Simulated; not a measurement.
# ScGa3: structure and electronic properties, part 3 of 3

The task, for ScGa3: find the equilibrium cell and see whether it has a gap, which orbitals make up the states near it and how charge is shared.

DFT LDA, scalar-relativistic, plane waves, PAW.

### Step 4. Bands, states and charges

Contents of input.yaml:

```yaml
crystal:
  lattice:
    - [3.9983071546, 0.0, 0.0]
    - [0.0, 3.9983071546, 0.0]
    - [0.0, 0.0, 3.9983071546]
  atoms:
    - { symbol: Sc, position: [0.0, 0.0, 0.0] }
    - { symbol: Ga, position: [0.0, 0.5, 0.5] }
    - { symbol: Ga, position: [0.5, 0.0, 0.5] }
    - { symbol: Ga, position: [0.5, 0.5, 0.0] }
basis:
  ecutwfc: 420
kpoints:
  mp_grid: { grid: [10, 10, 10] }
  band_path:
    path:
      - [[0.0, 0.0, 0.0], [0.0, 0.5, 0.0], [0.5, 0.5, 0.0], [0.0, 0.0, 0.0], [0.5, 0.5, 0.5], [0.0, 0.5, 0.0]]
      - [[0.5, 0.5, 0.5], [0.5, 0.5, 0.0]]
    npoints: 14
hamiltonian:
  xc: lda
scf:
  occupations: { method: gaussian, width: 0.1 }
  n_extra_bands: 10
output:
  forces: true
  stress: true
  eigenvalues: true
  populations: true
  dos: { projected: true, de: 0.02, nscf_kmesh: { grid: [15, 15, 15] } }
  bader: true
  write_density: true
  write_potential: true
  elf: true
  volumetric_format: npy
```

Launch:

```sh
dft run input.yaml --threads 1 --pin off --max-ram 2560MiB --backend cpu --events-out ev --progress --plain --runs-dir out
```

The log of the run:

```text
Warning: RAYON_NUM_THREADS=1 ignored (pool sized by the plan → 1); use --threads N
scf.n_extra_bands = 10 over 25 filled bands (N_el = 50.0): the run solves 35 bands
Engine: dft, x86_64-unknown-linux-gnu
Pseudopotentials: kind: paw
Pseudopotential: Sc, paw, valence charge 11, recommended cutoff 420 eV (normal), Sc.paw
Pseudopotential: Ga, paw, valence charge 13, recommended cutoff 420 eV (normal), Ga.paw
Functional definition: SPW92
  exchange = slater_x
  correlation = pw_c
Crystal: 4 atoms, lattice volume = 63.919 Å³
Basis set: ecut = 420 eV, 1237 PW (Γ)
Bands: 35, of which v1, the nominal top of the filled ones, is band 25 counted from 1 (24 counted from 0)
Symmetry: 48 space group operations
Space group: Pm-3m (ITA 221), of the structure as read, at distance tolerance 4.0e-5 Å
k-points: 56 of 1000
Non-local potential: Sc, projectors of the file, l = 0: 3, l = 1: 2, l = 2: 3, l = 3: 1
Non-local potential: Ga, projectors of the file, l = 0: 2, l = 1: 2, l = 2: 3, l = 3: 1
PAW form: soft (Blöchl's): semilocal exchange-correlation on the pseudo side does not see the compensation charge
PAW frozen core: Sc, regenerated for the run's functional, and the local potential with it (the file was generated under x = pbe(κ = 0.804, μ = 0.2195149727645171), c = pbe(β = 0.06672455060314922))
PAW frozen core: Ga, regenerated for the run's functional, and the local potential with it (the file was generated under x = pbe(κ = 0.804, μ = 0.2195149727645171), c = pbe(β = 0.06672455060314922))
PAW one-centre angular grid: Sc, 590 points (default); XC on 64 Gauss nodes
PAW one-centre angular grid: Ga, 590 points (default); XC on 64 Gauss nodes
Initial density: superposition of atomic densities (neutral atoms: chi_scale 0, normalization atom), corrected by the library's trained network
Initial wavefunctions: pseudopotential atomic-orbital guess
Functional: x = slater, c = lda
SCF iter   1: F=—  HF=-13212.255387 eV  |F-HF|=—  |Δ(HF+E_count)|=         —  Δρ=6.36e-3  dr2=1.83e-2  ethr=1.77e-3  ⟨swp⟩=5.4  Hψ=7569  notcnv=0  defer=11
preconditioner: auto → Kerker (q_TF=auto, 2.619 Å⁻¹)  [metal: Δε(μ)=0.065 eV  Ē_g=18.111 eV  σ=0.100 eV  W_gap=0.35  n_scr=18 (ndim 8)  ℏωp=32.2 eV  f_vac=0.000  D(μ)=1.34/eV (n_scr^D=6)]
SCF iter   2: F=—  HF=-13212.251905 eV  |F-HF|=—  |Δ(HF+E_count)|=   3.48e-3  Δρ=3.35e-3  dr2=7.71e-3  ethr=3.66e-5  ⟨swp⟩=2.1  Hψ=3430  notcnv=0  defer=44
SCF iter   3: F=—  HF=-13212.250373 eV  |F-HF|=—  |Δ(HF+E_count)|=   1.53e-3  Δρ=1.67e-3  dr2=1.96e-3  ethr=1.54e-5  ⟨swp⟩=2.2  Hψ=2802  notcnv=0  defer=44
SCF iter   4: F=—  HF=-13212.249536 eV  |F-HF|=—  |Δ(HF+E_count)|=   8.37e-4  Δρ=3.79e-4  dr2=7.74e-5  ethr=3.91e-6  ⟨swp⟩=2.0  Hψ=2940  notcnv=0  defer=44
SCF iter   5: F=—  HF=-13212.249525 eV  |F-HF|=—  |Δ(HF+E_count)|=   1.11e-5  Δρ=1.20e-4  dr2=1.06e-5  ethr=1.55e-7  ⟨swp⟩=2.0  Hψ=2087  notcnv=0  defer=44
SCF iter   6: F=—  HF=-13212.249523 eV  |F-HF|=—  |Δ(HF+E_count)|=   2.01e-6  Δρ=3.39e-5  dr2=6.41e-7  ethr=2.12e-8  ⟨swp⟩=2.0  Hψ=2086  notcnv=0  defer=44
SCF iter   7: F=-13212.249522 eV  HF=-13212.249522 eV  |F-HF|=7.17e-9  |Δ(HF+E_count)|=   6.97e-8  Δρ=4.19e-6  dr2=5.80e-9  ethr=2.00e-10  ⟨swp⟩=10.4  Hψ=11762  notcnv=0
SCF 1 converged in 7 iterations: F = -13212.249522 eV  dr2 = 5.80e-9
NSCF: frozen V_eff on 86 k-points
NSCF: frozen V_eff on 120 k-points
SCF converged after 7 iterations
Free energy (F): -13212.249522 eV
Harris-Foulkes:  -13212.249522 eV  (|F-HF|=7.17e-9)
Internal energy: -13212.242660 eV  (E = F + TS)
E sigma→0 (E₀):  -13212.246091 eV
Entropy (-TS):   -0.006863 eV (-1.716 meV/atom)
Fermi energy:    12.666967 eV
--- Per-component energies (eV) ---
  E_band       = -135.019626
  E_kinetic    = 617.272320
  E_local      = -5678.676997  (includes V_loc(G=0)·N_el)
  E_nonlocal   = 1360.773965
  E_hartree    = 2612.356667
  E_xc         = -315.684350
  E_vxc        = -312.038389  (∫ρ·V_xc dr)
  E_paw        = -6641.567010  (= ΣΔE_a)
  E_vpaw       = -1347.064833  (= ΣTr[D̂ρ^β])
  E_aug_tail   = -0.000344  (compensation charges beyond the density's cutoff)
  E_ewald      = -5172.207274
  E_core_change = 5.490362  (= ΣΔE_core)
  E_smearing   = -0.006863  (= −TS)
  E_closure    = -0.000000  (closes the sum)
  Σ components = -13212.249522   (vs F -13212.249522, Δ=0.00e0)
--- Forces (eV/Å), atoms counted from 1 ---
  atom   1  Sc     0.00000000    -0.00000000    -0.00000000
  atom   2  Ga     0.00000000    -0.00000000    -0.00000000
  atom   3  Ga     0.00000000    -0.00000000    -0.00000000
  atom   4  Ga     0.00000000     0.00000000     0.00000000
  max |Σ_I F_I| component: 6.35e-29 eV/Å
--- Stress (GPa, compression-positive) ---
       -0.009458       0.000000       0.000000
        0.000000      -0.009458       0.000000
        0.000000       0.000000      -0.009458
  P = ⅓ Tr σ = -0.0095 GPa (-0.095 kbar)
--- Band table (eV; the first three rows and the last of 56) ---
  k-point 0: bands = ["-35.9704", "-14.9560", "-14.9560", "-14.9560", "-2.7198", "-2.6857", "-2.6857", "-2.6857", "-2.5373", "-2.5373", "-2.3694", "-2.3694", "-2.3694", "-2.2902", "-2.2902", "-2.1587", "-2.1422", "-2.1422", "-2.1422", "1.1841", "9.3839", "9.3839", "10.5446", "10.5446", "10.5446", "14.4453", "14.4453", "14.4453", "15.8897", "16.4720", "16.4720", "17.7895", "17.7895", "17.7895", "21.2476"]
  k-point 1: bands = ["-35.9702", "-14.9606", "-14.9559", "-14.9559", "-2.7094", "-2.6826", "-2.6744", "-2.6744", "-2.5335", "-2.5278", "-2.3723", "-2.3682", "-2.3682", "-2.2971", "-2.2900", "-2.1650", "-2.1566", "-2.1566", "-2.1422", "1.2826", "8.5251", "9.4633", "10.5742", "10.5742", "11.2382", "14.3562", "14.3562", "14.4553", "15.7066", "16.1472", "16.6706", "17.9422", "17.9422", "18.4046", "20.7099"]
  k-point 2: bands = ["-35.9697", "-14.9726", "-14.9556", "-14.9556", "-2.6802", "-2.6741", "-2.6414", "-2.6414", "-2.5230", "-2.5009", "-2.3802", "-2.3655", "-2.3655", "-2.3176", "-2.2896", "-2.1975", "-2.1975", "-2.1834", "-2.1421", "1.5757", "7.2353", "9.7024", "10.6480", "10.6480", "12.1353", "14.1936", "14.1936", "14.4819", "14.5187", "16.3114", "17.7058", "18.0621", "18.0621", "19.1440", "19.6261"]
  k-point 55: bands = ["-35.9649", "-14.9876", "-14.9876", "-14.9876", "-2.6011", "-2.6011", "-2.6011", "-2.5869", "-2.4972", "-2.4972", "-2.4972", "-2.3614", "-2.3614", "-2.3614", "-2.3188", "-2.3188", "-2.1667", "-2.1667", "-2.1667", "6.7820", "6.7820", "6.7820", "7.7667", "9.4448", "9.4448", "9.4448", "15.2876", "15.2922", "15.2922", "16.5966", "16.5966", "16.5966", "23.5848", "23.5848", "23.5848"]
--- Löwdin populations: 4 sites ---
  site symbol       q [e]
     0     Sc     10.4238
     1     Ga     13.1702
     2     Ga     13.1702
     3     Ga     13.1702
  spilling = 0.001312 (of n_electrons = 50.000000)
--- Bader charges: 4 sites ---
  site symbol  charge [e]  shift [e]
     0     Sc      1.2025     0.0003
     1     Ga     -0.4008     0.0001
     2     Ga     -0.4008     0.0001
     3     Ga     -0.4008     0.0001
  estimated error of the sums over rays = 2.2e-4 e
```

It took 43 s on 1 thread of Intel Xeon Platinum 8259CL at 2.50GHz (Skylake/Cascade Lake), shared host; peak memory 0.49 GiB.

Site by site:

```
atom  Löwdin electrons  Bader charge (e)  Bader volume (Å³)
 Sc1             10.42             +1.20               11.5
 Ga2             13.17             -0.40               17.5
 Ga3             13.17             -0.40               17.5
 Ga4             13.17             -0.40               17.5
```

bands.tsv at the labelled points (eV, zero at the Fermi level; the bands nearest the Fermi level):

| point | band 22 | band 23 | band 24 | band 25 | band 26 | band 27 | band 28 | band 29 |
| --- | --- | --- | --- | --- | --- | --- | --- | --- |
| Γ | -3.28 | -2.12 | -2.12 | -2.12 | 1.78 | 1.78 | 1.78 | 3.22 |
| X | -1.87 | -1.87 | -1.38 | -1.14 | 1.53 | 1.53 | 1.89 | 1.97 |
| M | -6.73 | -4.62 | -0.57 | -0.57 | 1.38 | 2.02 | 2.35 | 2.37 |
| Γ | -3.28 | -2.12 | -2.12 | -2.12 | 1.78 | 1.78 | 1.78 | 3.22 |
| R | -5.88 | -4.90 | -3.22 | -3.22 | -3.22 | 2.62 | 2.62 | 2.62 |
| X | -1.87 | -1.87 | -1.38 | -1.14 | 1.53 | 1.53 | 1.89 | 1.97 |
| R | -5.88 | -4.90 | -3.22 | -3.22 | -3.22 | 2.62 | 2.62 | 2.62 |
| M | -6.73 | -4.62 | -0.57 | -0.57 | 1.38 | 2.02 | 2.35 | 2.37 |

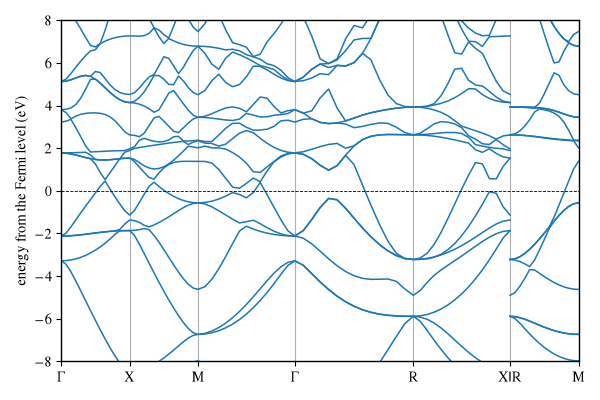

Bands along the path. Deeper bands lie below the window drawn.

States per cell in windows of 1 eV, from dos.tsv and pdos.tsv (zero at the Fermi level):

| from | to | total | Sc 3d | Ga 4s | Ga 4p |
| --- | --- | --- | --- | --- | --- |
| -8 | -7 | 0.73 | 0.04 | 0.31 | 0.32 |
| -7 | -6 | 1.25 | 0.09 | 0.63 | 0.47 |
| -6 | -5 | 1.08 | 0.14 | 0.53 | 0.36 |
| -5 | -4 | 0.77 | 0.12 | 0.30 | 0.33 |
| -4 | -3 | 1.25 | 0.18 | 0.23 | 0.78 |
| -3 | -2 | 1.82 | 0.36 | 0.14 | 1.25 |
| -2 | -1 | 1.97 | 0.70 | 0.12 | 1.11 |
| -1 | 0 | 1.31 | 0.54 | 0.15 | 0.58 |
| 0 | 1 | 1.59 | 0.55 | 0.31 | 0.66 |
| 1 | 2 | 2.09 | 1.07 | 0.23 | 0.67 |
| 2 | 3 | 3.84 | 2.65 | 0.33 | 0.64 |
| 3 | 4 | 2.97 | 1.40 | 0.58 | 0.67 |
| 4 | 5 | 2.16 | 0.66 | 0.30 | 0.89 |

The solved bands begin to run out at 6.0 eV, so nothing above is shown.

Below -8 eV lie 40 or so more states.

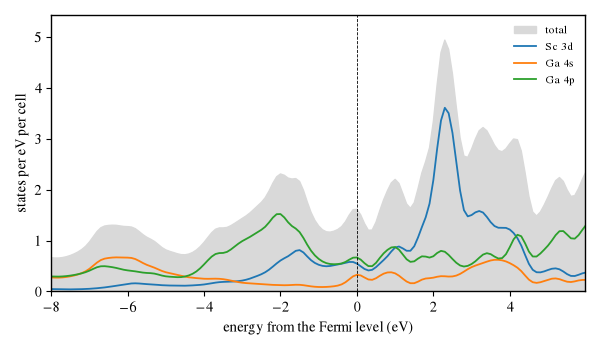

Total and projected density of states, smoothed over about 0.40 eV.

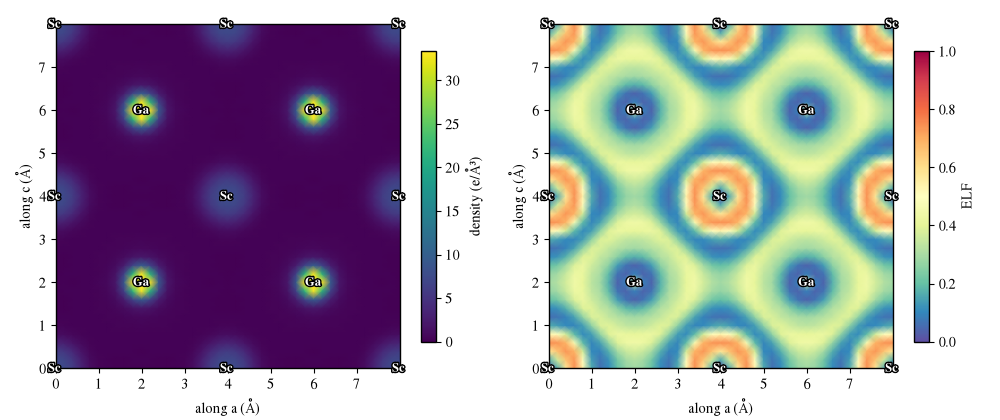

Density (left) and ELF (right) in a lattice plane of the grid's cell (edges 4.00 and 4.00 Å, at 0.000 of the third edge), which holds Sc and Ga. Only atoms in the plane are labelled; the density scale stops at 33.34 e/Å³. Both are smooth fields of the valence electrons: close to the nuclei they are not physical.

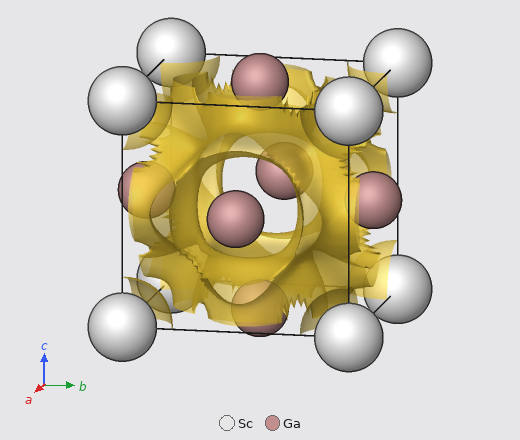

Surface of ELF = 0.40, drawn in one cell.

Maxima of ELF outside the ion cores: 0.46 on the Ga–Ga line, 1.4 Å from Ga.

### Step 5. What came out

What follows sums up all 3 parts. Changes of volume or cell count from the first structure of part 1.

| quantity | value |
| --- | --- |
| relaxed cell | a = 3.998 Å, b = 3.998 Å, c = 3.998 Å, α = 90.00°, β = 90.00°, γ = 90.00° |
| space group (0.01 Å) | Pm-3m (No. 221) |
| volume | 15.98 Å³/atom |
| formation energy (elements from runs with the same settings, not shown) | -0.57 eV/atom |
| gap | none (metal) |
| states at the Fermi level | 1.79 per eV per cell |
| Bader charges | Sc +1.20, Ga -0.40 e |

In words: The cell shrank by 6.9 % in volume on relaxing. LDA usually gives cells that are too small. A measured lattice constant a of ScGa3 is 4.0919 Å (powder; “Type-I superconductivity in ScGa3 and LuGa3 single crystals”, 2012, arxiv:1205.6836); the calculated 3.998 Å misses it by -2.3 %. That is the cell relaxed with LDA, without thermal expansion or zero-point motion. It comes out metallic. Of the projected weight within 0.25 eV of the Fermi level, the largest part is Ga 4p (43 %) and Sc 3d (35 %). Bader charges reach 1.2 e, so charge transfer in this metal is strong.
